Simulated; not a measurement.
# GaN (F-43m): in-plane stress against strain, fitted and tested on a withheld row

System: GaN (F-43m), 1 N and 1 Ga in the cell. From the study “GaN (F-43m) under biaxial strain in the (001) plane”.

Method: DFT LDA, scalar-relativistic, plane waves, PAW; PAW set soft_1. Settings shared by all rows: cutoff 420 eV. The PAW files were made for PBE; the program adapts parts of them to the functional of the run, but their partial waves stay those of PBE, an approximation that was not tested in this session. Only the zone centre was solved, so an instability at another wavevector cannot show here.

Stress is positive in compression; energies are extrapolated to zero smearing, and E0 is that at rest; the axis is the normal of the plane; the edges not held and the atoms are relaxed in each cell.

The table, with one value held back:

```csv
strain (%),in-plane stress (GPa)
-4,12.65
-3,?
-2,5.88
-1,2.84
0,0.00
1,-2.65
2,-5.11
3,-7.42
4,-9.58
```

Q: What in-plane stress should the row at strain = -3 % hold? Fit a suitable law to the other rows.

**Law.** Hooke's law makes the stress proportional to the strain at first, and higher-order elasticity bends the line, so a cubic is fitted; stress is positive in compression. In symbols, σ = c0 + c1 x + c2 x² + c3 x³, x in %, with in-plane stress in GPa.

**Fit.** Least squares on 8 rows gives c0 = 0, c1 = -2.7387, c2 = 0.095952 and c3 = -0.0025.

```csv
strain (%),computed,fit,computed − fit
-4,12.65,12.650,0.000
-2,5.88,5.881,-0.001
-1,2.84,2.837,0.003
0,0.00,0.000,0.000
1,-2.65,-2.645,-0.005
2,-5.11,-5.114,0.004
3,-7.42,-7.420,0.000
4,-9.58,-9.580,0.000
```

The slope at zero strain gives a biaxial modulus of −100 c1 = 274 GPa in the (001) plane.

**Prediction.** At strain = -3 % the law predicts 9.147 GPa. The computed value is 9.15 GPa, within one unit of its last digit of the prediction. The row lies between fitted rows, so this is an interpolation. The miss is of the size of the rounding of the printed values.

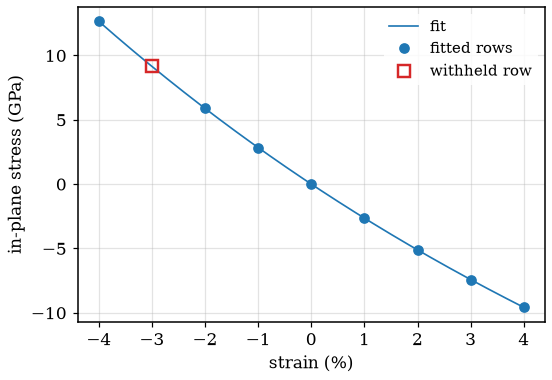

The rows, the fitted law and the withheld row.

Wall times in the study that this comes from, which may hold more runs than are used here (LDA, GaN, 2 atoms, cutoff 420 eV), all on 4 threads of Intel Xeon at 2.70GHz, shared host:

| run | k-mesh | runs | wall time |
| --- | --- | --- | --- |
| cell relaxation | 10×10×10 | 1 | 7.2 s |
| cell relaxation | 12×12×12 | 9 | 2.4 to 18 s each |
| DFPT phonons | 12×12×12 | 9 | 28 to 87 s each |

[Logs are printed without paths, hosts, clocks, repeated set-up lines and the standing remarks that a program may print on its own settings, such as how far it seeks lower states.]

[Hosts, paths, dates, database ids (printed as entryN), source tags and the programs' standing remarks are cut or masked in the printed files.]
